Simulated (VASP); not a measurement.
**AlN: accuracy against cost in the smearing and plane-wave cutoff**

A convergence test on AlN: the smearing and plane-wave cutoff. The atoms are off their equilibrium sites, so that forces can be compared too. The series runs use r2SCAN. The smearing tried: ISMEAR = -1, SIGMA = 0.01; ISMEAR = -1, SIGMA = 0.05; ISMEAR = -1, SIGMA = 0.1; ISMEAR = -1, SIGMA = 0.2; ISMEAR = -1, SIGMA = 0.5; ISMEAR = 1, SIGMA = 0.01; ISMEAR = 1, SIGMA = 0.05; ISMEAR = 1, SIGMA = 0.1; ISMEAR = 1, SIGMA = 0.2; ISMEAR = 1, SIGMA = 0.5; ISMEAR = -5. The plane-wave cutoff tried: ENCUT = 240; ENCUT = 300; ENCUT = 360; ENCUT = 400; ENCUT = 460; ENCUT = 520; ENCUT = 640; ENCUT = 800. The atoms of the start are displaced at random from the sites of a F-43m cell.

Method: r2SCAN; plane waves and PAW (Al, N), in VASP 6.6.1.

### Step 1. Set-up

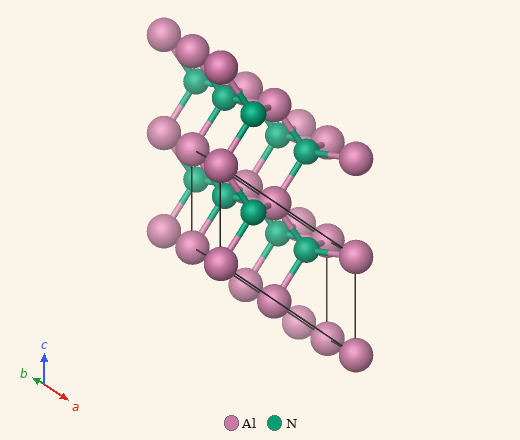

Start, viewed slightly off an axis; aluminium pink, nitrogen teal. 1×2×2 cells are drawn. This picture shows the conventional cell, with its axes. Bonds to atoms that aren't drawn are left out. Some periodic images of atoms are drawn too.

As a file:

```xyz
2
Lattice="0.0000 2.1840 2.1840 2.1840 0.0000 2.1840 2.1840 2.1840 0.0000" Properties=species:S:1:pos:R:3 pbc="T T T"
Al    0.0116    0.0254   -0.0123
N     3.2718    3.2535    3.2847
```

### Step 2. Smearing: ISMEAR = -1, SIGMA = 0.01

With a gap, smearing should do nothing until its tail reaches across the gap. r2SCAN adds the kinetic-energy density, costs more than a GGA and is run with LASPH.

Contents of INCAR:

```
SYSTEM = AlN
PREC = Accurate
ENCUT = 520
EDIFF = 1E-06
NELM = 100
ISMEAR = -1
SIGMA = 0.01
LREAL = .FALSE.
ALGO = Normal
METAGGA = R2SCAN
LASPH = .TRUE.
NBANDS = 10
LORBIT = 11
LWAVE = .FALSE.
LCHARG = .FALSE.
KPAR = 2
ISIF = 2
```

Contents of POSCAR:

```
AlN
1.0
    0.0000000000      2.1839935596      2.1839935596
    2.1839935596      0.0000000000      2.1839935596
    2.1839935596      2.1839935596      0.0000000000
Al N
1 1
Direct
    0.0003530000     -0.0059770000      0.0112680000
    0.7477940000      0.7561980000      0.7419040000
```

Contents of KPOINTS:

```
Automatic mesh
0
Gamma
9 9 9
0 0 0
```

The projector-augmented-wave data sets are Al and N (PBE family, release 64).

The run is started by

```bash
mpirun -np 2 vasp_std
```

Output:

```text
[banner, memory and clock lines left out]
running    2 mpi-ranks, on    1 nodes
 distrk:  each k-point on    1 cores,    2 groups
 distr:  one band on    1 cores,    1 groups

 POSCAR found type information on POSCAR AlN
 POSCAR found :  2 types and       2 ions
|                                                                             |
|               ----> ADVICE to this user running VASP <----                  |
|                                                                             |
|     You enforced a specific xc type in the INCAR file but a different       |
|     [... a line on the potential file left out ...]
|     I HOPE YOU KNOW WHAT YOU ARE DOING!                                     |
|                                                                             |

 LDA part: xc-table for (None), standard interpolation
 POSCAR, INCAR and KPOINTS ok, starting setup
 FFT: planning ... GRIDC
 FFT: planning ... GRID_SOFT
 FFT: planning ... GRID
 WAVECAR not read
 entering main loop
       N       E                     dE             d eps       ncg     rms          rms(c)
DAV:   1     0.586441708739E+01    0.58644E+01   -0.40672E+03  7508   0.689E+02
DAV:   2    -0.225579582381E+02   -0.28422E+02   -0.27189E+02  8934   0.147E+02
DAV:   3    -0.234958343599E+02   -0.93788E+00   -0.93673E+00  8536   0.265E+01
DAV:   4    -0.235010229536E+02   -0.51886E-02   -0.51883E-02  8188   0.212E+00
DAV:   5    -0.235010905146E+02   -0.67561E-04   -0.67561E-04  8320   0.233E-01    0.890E+00
DAV:   6    -0.190233104854E+02    0.44778E+01   -0.91448E+00  8006   0.163E+01    0.362E+00
DAV:   7    -0.191352781921E+02   -0.11197E+00   -0.42013E-01  8002   0.481E+00    0.239E+00
DAV:   8    -0.191575013908E+02   -0.22223E-01   -0.41635E-02  7470   0.199E+00    0.626E-01
DAV:   9    -0.191560948187E+02    0.14066E-02   -0.56722E-03  8332   0.509E-01    0.148E-01
DAV:  10    -0.191562392586E+02   -0.14444E-03   -0.41240E-04  7786   0.158E-01    0.277E-02
DAV:  11    -0.191562277256E+02    0.11533E-04   -0.41121E-05  8304   0.412E-02    0.122E-02
DAV:  12    -0.191562274000E+02    0.32557E-06   -0.30724E-06  7492   0.151E-02
   1 F= -.19156227E+02 E0= -.19156227E+02  d E =-.218757E-15
```

Elapsed: 3 min, on 2 MPI ranks of AMD EPYC 7R43, shared host; peak memory 0.31 GiB.

Lines that name or quote the potential files are left out of all logs, and their timing lines are given in words.

Parts of OUTCAR (step 2):

```text
ion  position               nearest neighbor table
   1  0.000  0.994  0.011-   2 1.84   2 1.89   2 1.92   2 1.92
   2  0.748  0.756  0.742-   1 1.84   1 1.89   1 1.92   1 1.92

  LATTYP: Found a face centered cubic cell.
 ALAT       =     4.3679871192

 Subroutine GETGRP returns: Found  1 space group operations
 (whereof  1 operations were pure point group operations)

The static configuration has the point symmetry C_1 .

 Found    365 irreducible k-points:

   k-points           NKPTS =    365   k-points in BZ     NKDIM =    365   number of bands    NBANDS=     10

   dimension x,y,z NGX =    24 NGY =   24 NGZ =   24
   dimension x,y,z NGXF=    48 NGYF=   48 NGZF=   48

   ENCUT  =  520.0 eV  38.22 Ry    6.18 a.u.   5.74  5.74  5.74*2*pi/ulx,y,z

   NELECT =       8.0000    total number of electrons

 k-points in reciprocal lattice and weights: Automatic mesh
   0.00000000  0.00000000  0.00000000       0.001
   0.11111111  0.00000000  0.00000000       0.003
   0.00000000  0.11111111  0.00000000       0.003
   0.00000000  0.00000000  0.11111111       0.003
   0.11111111  0.11111111  0.11111111       0.003
   0.22222222  0.00000000  0.00000000       0.003
   0.00000000  0.22222222  0.00000000       0.003
   0.00000000  0.00000000  0.22222222       0.003
   0.22222222  0.22222222  0.22222222       0.003
[...]
-0.44444444  0.22222222 -0.22222222       0.003
   0.22222222  0.44444444 -0.33333333       0.003

 average (electrostatic) potential at core
       1 -74.5241       2 -62.7670

 E-fermi :   6.1128

 k-point     1 :       0.0000    0.0000    0.0000
  band No.  band energies     occupation
      1     -10.0494      2.00000
      2       5.5295      2.00000
      3       5.7235      2.00000
      4       5.8220      2.00000
      5      10.5787      0.00000
      6      19.1959      0.00000
      7      19.2100      0.00000
      8      19.2401      0.00000
      9      24.2128      0.00000
    ...

 k-point     2 :       0.1111    0.0000    0.0000
  band No.  band energies     occupation
      1      -9.8689      2.00000
      2       4.7056      2.00000
      3       5.5313      2.00000
      4       5.7557      2.00000
      5      11.3583      0.00000
      6      18.7272      0.00000
      7      19.3390      0.00000
      8      19.4463      0.00000
      9      22.8395      0.00000
    ...

 k-point     3 :       0.0000    0.1111    0.0000
  band No.  band energies     occupation
      1      -9.8694      2.00000
      2       4.8011      2.00000
      3       5.4855      2.00000
      4       5.6823      2.00000
      5      11.3827      0.00000
      6      18.7275      0.00000
      7      19.3385      0.00000
      8      19.4116      0.00000
      9      22.9071      0.00000
    ...

  Total        0.0530308     -0.0004011      0.0479664      0.2173486     -0.1798630     -0.4381859
  in kB        4.0780672     -0.0308451      3.6886179     16.7141169    -13.8314681    -33.6965129
  external PRESSURE =       2.5786134 kB  Pullay stress =       0.0000000 kB

  energy-cutoff  :      520.00
  volume of cell :       20.83
      direct lattice vectors                 reciprocal lattice vectors
     0.000000000  2.183993560  2.183993560    -0.228938404  0.228938404  0.228938404
     2.183993560  0.000000000  2.183993560     0.228938404 -0.228938404  0.228938404
     2.183993560  2.183993560  0.000000000     0.228938404  0.228938404 -0.228938404

 POSITION                                       TOTAL-FORCE (eV/Angst)
 -----------------------------------------------------------------------------------
      2.19555      0.02538      2.17171        -0.302406     -0.743942      0.367472
      3.27185      3.25349      3.28471         0.302406      0.743942     -0.367472
 -----------------------------------------------------------------------------------
    total drift:                                0.005881      0.010882     -0.005399

  FREE ENERGIE OF THE ION-ELECTRON SYSTEM (eV)
  ---------------------------------------------------
  free  energy   TOTEN  =       -19.1562274000 eV

  energy  without entropy=      -19.1562274000  energy(sigma->0) =      -19.15622740

 total charge
# of ion       s       p       d       tot
------------------------------------------
    1        0.370   0.455   0.000   0.825
    2        1.231   2.668   0.000   3.899
--------------------------------------------------
tot          1.601   3.123   0.000   4.724

[... 3 further parts left out ...]
```

The gap is read on the k-mesh alone, so it is an upper bound where the band edges lie off the mesh. The PAW data sets were made with PBE, which is usual practice but a small mismatch for other functionals.

Numbers from this step:

```yaml
scf_cycles: 12
electrons: 8
bands: 10
irreducible_k_points: 365
symmetry_operations: 1
free_energy_toten: -19.16 eV
fermi_energy: 6.113 eV
pressure: 0.2579 GPa
metallic: no
valence_top_at_k: 0, 0, 0
conduction_bottom_at_k: 0, 0.4444, 0.4444
least_direct_gap_at_k: 0, 0, 0
gap_on_the_k_mesh: 3.992 eV
least_direct_gap_on_the_k_mesh: 4.757 eV
```

The series starts at -9.5781 eV an atom and 0.26 GPa, after 12 cycles in 3 min. The entropy term T·S comes to 0.00 meV an atom in size.

### Step 3. Smearing: ISMEAR = -1, SIGMA = 0.05

INCAR: that of step 2 with these lines changed.

```diff
@@ -6,3 +6,3 @@
 ISMEAR = -1
-SIGMA = 0.01
+SIGMA = 0.05
 LREAL = .FALSE.
```

POSCAR is that of step 2.

KPOINTS is that of step 2.

The run is started by

```bash
mpirun -np 2 vasp_std
```

Output:

```text
[banner, memory and clock lines left out]
running    2 mpi-ranks, on    1 nodes
[...]
[... a notice as in an earlier step ...]

 LDA part: xc-table for (None), standard interpolation
 POSCAR, INCAR and KPOINTS ok, starting setup
[...]
entering main loop
       N       E                     dE             d eps       ncg     rms          rms(c)
DAV:   1     0.586352406713E+01    0.58635E+01   -0.40672E+03  7508   0.689E+02
DAV:   2    -0.225579582384E+02   -0.28421E+02   -0.27195E+02  8934   0.147E+02
DAV:   3    -0.234958343602E+02   -0.93788E+00   -0.93673E+00  8536   0.265E+01
[... 1 cycle as in an earlier step ...]
DAV:   5    -0.235010905148E+02   -0.67561E-04   -0.67561E-04  8320   0.233E-01    0.890E+00
DAV:   6    -0.190233104856E+02    0.44778E+01   -0.91448E+00  8006   0.163E+01    0.362E+00
[... 2 cycles as in an earlier step ...]
DAV:   9    -0.191560948188E+02    0.14066E-02   -0.56722E-03  8332   0.509E-01    0.148E-01
DAV:  10    -0.191562392587E+02   -0.14444E-03   -0.41240E-04  7786   0.158E-01    0.277E-02
DAV:  11    -0.191562277257E+02    0.11533E-04   -0.41121E-05  8304   0.412E-02    0.122E-02
DAV:  12    -0.191562274001E+02    0.32557E-06   -0.30724E-06  7492   0.151E-02
   1 F= -.19156227E+02 E0= -.19156227E+02  d E =-.200093E-10
```

It took 2.9 min on 2 MPI ranks; peak memory 0.31 GiB.

Parts of OUTCAR (step 3):

```text
  Total        0.0530308     -0.0004011      0.0479664      0.2173486     -0.1798630     -0.4381859
  in kB        4.0780672     -0.0308448      3.6886176     16.7141165    -13.8314678    -33.6965127
  external PRESSURE =       2.5786133 kB  Pullay stress =       0.0000000 kB

  FREE ENERGIE OF THE ION-ELECTRON SYSTEM (eV)
  ---------------------------------------------------
  free  energy   TOTEN  =       -19.1562274001 eV

  energy  without entropy=      -19.1562274001  energy(sigma->0) =      -19.15622740

[... 3 parts as in an earlier step ...]

[... 1 further part left out ...]
[key lines of the parts left out:]
E-fermi :   6.8426
```

Against the run before the energy at zero width stays within 0.01 meV an atom and the pressure within 0.01 GPa, after 12 cycles in 2.9 min. The entropy term T·S comes to 0.00 meV an atom in size.

### Step 4. Smearing: ISMEAR = -1, SIGMA = 0.1

INCAR: that of step 3 with these lines changed.

```diff
@@ -6,3 +6,3 @@
 ISMEAR = -1
-SIGMA = 0.05
+SIGMA = 0.1
 LREAL = .FALSE.
```

POSCAR is that of step 3.

KPOINTS is that of step 3.

The run is started by

```bash
mpirun -np 2 vasp_std
```

Output:

```text
[... set-up lines as in an earlier step ...]
 entering main loop
       N       E                     dE             d eps       ncg     rms          rms(c)
DAV:   1     0.586099704733E+01    0.58610E+01   -0.40672E+03  7508   0.689E+02
DAV:   2    -0.225579582385E+02   -0.28419E+02   -0.27188E+02  8934   0.147E+02
[... 1 cycle as in an earlier step ...]
DAV:   4    -0.235010229538E+02   -0.51886E-02   -0.51883E-02  8188   0.212E+00
DAV:   5    -0.235010905149E+02   -0.67561E-04   -0.67561E-04  8320   0.233E-01    0.890E+00
DAV:   6    -0.190233104852E+02    0.44778E+01   -0.91448E+00  8006   0.163E+01    0.362E+00
DAV:   7    -0.191352781923E+02   -0.11197E+00   -0.42013E-01  8002   0.481E+00    0.239E+00
DAV:   8    -0.191575013915E+02   -0.22223E-01   -0.41635E-02  7470   0.199E+00    0.626E-01
DAV:   9    -0.191560948184E+02    0.14066E-02   -0.56722E-03  8332   0.509E-01    0.148E-01
DAV:  10    -0.191562392584E+02   -0.14444E-03   -0.41240E-04  7786   0.158E-01    0.277E-02
DAV:  11    -0.191562277254E+02    0.11533E-04   -0.41121E-05  8304   0.412E-02    0.122E-02
DAV:  12    -0.191562273999E+02    0.32554E-06   -0.30724E-06  7492   0.151E-02
   1 F= -.19156227E+02 E0= -.19156227E+02  d E =-.236602E-09
```

Wall time 2.8 min (2 MPI ranks); peak memory 0.31 GiB.

Parts of OUTCAR (step 4):

```text
  Total        0.0530308     -0.0004011      0.0479664      0.2173486     -0.1798630     -0.4381859
  in kB        4.0780669     -0.0308450      3.6886180     16.7141166    -13.8314677    -33.6965125
  external PRESSURE =       2.5786133 kB  Pullay stress =       0.0000000 kB

  FREE ENERGIE OF THE ION-ELECTRON SYSTEM (eV)
  ---------------------------------------------------
  free  energy   TOTEN  =       -19.1562273999 eV

  energy  without entropy=      -19.1562273996  energy(sigma->0) =      -19.15622740

[... 3 parts as in an earlier step ...]

[... 1 further part left out ...]
[key lines of the parts left out:]
E-fermi :   7.8760
```

Against the run before the energy at zero width stays within 0.01 meV an atom and the pressure within 0.01 GPa, after 12 cycles in 2.8 min. The entropy term T·S comes to 0.00 meV an atom in size.

### Step 5. Smearing: ISMEAR = -1, SIGMA = 0.2

INCAR: that of step 4 with these lines changed.

```diff
@@ -6,3 +6,3 @@
 ISMEAR = -1
-SIGMA = 0.1
+SIGMA = 0.2
 LREAL = .FALSE.
```

POSCAR is that of step 4.

KPOINTS is that of step 4.

The run is started by

```bash
mpirun -np 2 vasp_std
```

Output:

```text
[... set-up lines as in an earlier step ...]
 entering main loop
       N       E                     dE             d eps       ncg     rms          rms(c)
DAV:   1     0.585171593838E+01    0.58517E+01   -0.40672E+03  7508   0.689E+02
DAV:   2    -0.225579582484E+02   -0.28410E+02   -0.27179E+02  8934   0.147E+02
DAV:   3    -0.234958343654E+02   -0.93788E+00   -0.93673E+00  8536   0.265E+01
DAV:   4    -0.235010229589E+02   -0.51886E-02   -0.51883E-02  8188   0.212E+00
[...]
DAV:  10    -0.191562402177E+02   -0.14444E-03   -0.41240E-04  7786   0.158E-01    0.277E-02
DAV:  11    -0.191562286863E+02    0.11531E-04   -0.41116E-05  8304   0.412E-02    0.122E-02
DAV:  12    -0.191562283604E+02    0.32591E-06   -0.30718E-06  7492   0.151E-02
   1 F= -.19156228E+02 E0= -.19156223E+02  d E =-.117031E-04
```

The job ended after 3.1 min (2 MPI ranks; peak memory 0.32 GiB).

OUTCAR, selected parts (step 5):

```text
  Total        0.0530326     -0.0003986      0.0479683      0.2173499     -0.1798639     -0.4381890
  in kB        4.0782101     -0.0306529      3.6887655     16.7142170    -13.8315422    -33.6967464
  external PRESSURE =       2.5787743 kB  Pullay stress =       0.0000000 kB

 POSITION                                       TOTAL-FORCE (eV/Angst)
 -----------------------------------------------------------------------------------
      2.19555      0.02538      2.17171        -0.302406     -0.743940      0.367472
      3.27185      3.25349      3.28471         0.302406      0.743940     -0.367472
 -----------------------------------------------------------------------------------
    total drift:                                0.005881      0.010882     -0.005399

  FREE ENERGIE OF THE ION-ELECTRON SYSTEM (eV)
  ---------------------------------------------------
  free  energy   TOTEN  =       -19.1562283604 eV

  energy  without entropy=      -19.1562166573  energy(sigma->0) =      -19.15622251

[... 2 parts as in an earlier step ...]

[... 1 further part left out ...]
[key lines of the parts left out:]
E-fermi :   7.9758
```

Against the run before the energy at zero width stays within 0.01 meV an atom and the pressure within 0.01 GPa, after 12 cycles in 3.1 min. The entropy term T·S comes to 0.01 meV an atom in size.

### Step 6. Smearing: ISMEAR = -1, SIGMA = 0.5

INCAR: that of step 5 with these lines changed.

```diff
@@ -6,3 +6,3 @@
 ISMEAR = -1
-SIGMA = 0.2
+SIGMA = 0.5
 LREAL = .FALSE.
```

POSCAR is that of step 5.

KPOINTS is that of step 5.

The run is started by

```bash
mpirun -np 2 vasp_std
```

Output:

```text
[... set-up lines as in an earlier step ...]
 entering main loop
       N       E                     dE             d eps       ncg     rms          rms(c)
DAV:   1     0.578497263451E+01    0.57850E+01   -0.40672E+03  7508   0.689E+02
DAV:   2    -0.225585242211E+02   -0.28343E+02   -0.27108E+02  8934   0.147E+02
DAV:   3    -0.234963374938E+02   -0.93781E+00   -0.93665E+00  8536   0.265E+01
DAV:   4    -0.235015259285E+02   -0.51884E-02   -0.51881E-02  8188   0.212E+00
[...]
DAV:  10    -0.191594781285E+02   -0.14546E-03   -0.41124E-04  7782   0.158E-01    0.275E-02
DAV:  11    -0.191594668336E+02    0.11295E-04   -0.40426E-05  8316   0.409E-02    0.122E-02
DAV:  12    -0.191594665456E+02    0.28798E-06   -0.29585E-06  7470   0.150E-02
   1 F= -.19159467E+02 E0= -.19149064E+02  d E =-.208056E-01
```

Run time: 3.2 min. Hardware: 2 MPI ranks; peak memory 0.31 GiB.

OUTCAR, selected parts (step 6):

```text
  Total        0.0598109      0.0065584      0.0547634      0.2184875     -0.1807380     -0.4407067
  in kB        4.5994577      0.5043377      4.2113101     16.8016977    -13.8987602    -33.8903561
  external PRESSURE =       3.1050351 kB  Pullay stress =       0.0000000 kB

 POSITION                                       TOTAL-FORCE (eV/Angst)
 -----------------------------------------------------------------------------------
      2.19555      0.02538      2.17171        -0.302121     -0.742897      0.367055
      3.27185      3.25349      3.28471         0.302121      0.742897     -0.367055
 -----------------------------------------------------------------------------------
    total drift:                                0.005864      0.010873     -0.005374

  FREE ENERGIE OF THE ION-ELECTRON SYSTEM (eV)
  ---------------------------------------------------
  free  energy   TOTEN  =       -19.1594665456 eV

  energy  without entropy=      -19.1386609901  energy(sigma->0) =      -19.14906377

[... 2 parts as in an earlier step ...]

[... 1 further part left out ...]
[key lines of the parts left out:]
E-fermi :   8.3342
```

Against the run before the energy at zero width moves by +3.58 meV an atom and the pressure by +0.05 GPa, after 12 cycles in 3.2 min. The entropy term T·S comes to 10.40 meV an atom in size.

(Part 1 of 3 ends here.)

[Lines on the potential files, build, host, timing and source positions are cut from VASP's logs without a mark.]

[Logs are printed without paths, hosts, clocks, repeated set-up lines and the standing remarks that a program may print on its own settings, such as how far it seeks lower states.]

[Hosts, paths, dates, database ids (printed as entryN), source tags and the programs' standing remarks are cut or masked in the printed files.]

[A measured line is paired with the nearest computed mode of its activity, which favours agreement.]

[In band tables of VASP the shares of atoms and orbitals are scaled to a sum of 1 inside the atoms' spheres.]
